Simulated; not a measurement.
# CsCoO₂: magnetic order against temperature

CsCoO₂, cubic, space group Fd3̄m (No. 227), a = 8.460 Å. Classical Heisenberg spins (432 of them), simulated by Monte Carlo with exchange couplings computed with LDA with a Hubbard term (U − J = 3.5 eV on Co, a chosen value on which the result depends).

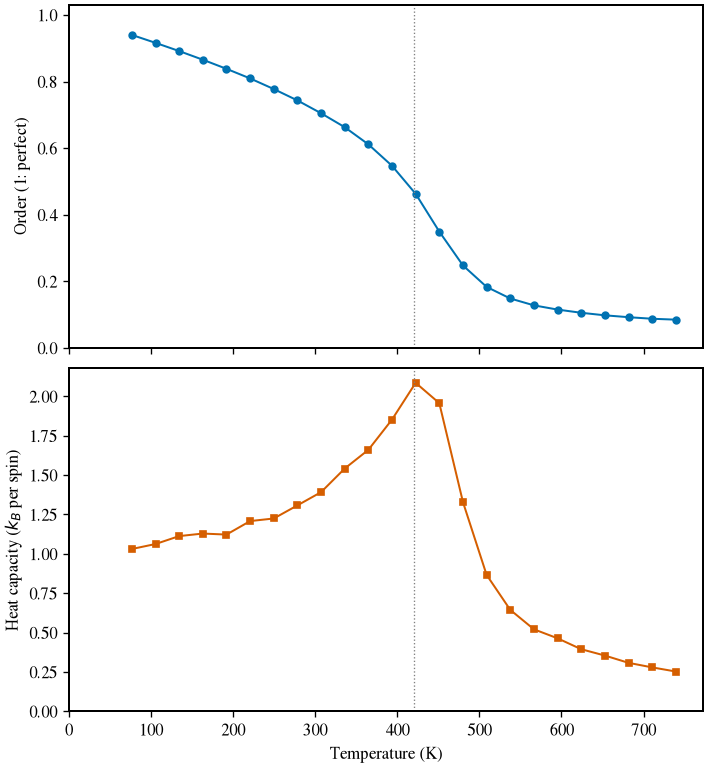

The heat capacity peaks near 421 K, where the ferrimagnetic order breaks down; the grid of temperatures makes this uncertain by some 29 K. Mean-field theory with the same couplings puts the transition at 634 K, about 50 % higher, because it leaves out the fluctuations of neighbouring spins. Couplings and temperature belong to the order that was computed; the real material may order differently. Above the peak a little order remains because the simulated piece of crystal is finite, and the scatter of the points is statistical. Towards low temperature the heat capacity tends to one k_B per spin, not to zero: the spins are classical vectors.

The structure is taken as given: this run doesn't tell whether it is the form that the compound takes at room conditions.

Run time: 8.9 min on 4 threads of Arm Neoverse V1, shared host (SCF, exchange couplings and bands, from a saved state, LDA+U, spin-polarised, CsCoO2, 8 atoms, k-mesh 6×6×6, cutoff 420 eV). The earlier runs whose files it reads are not counted.
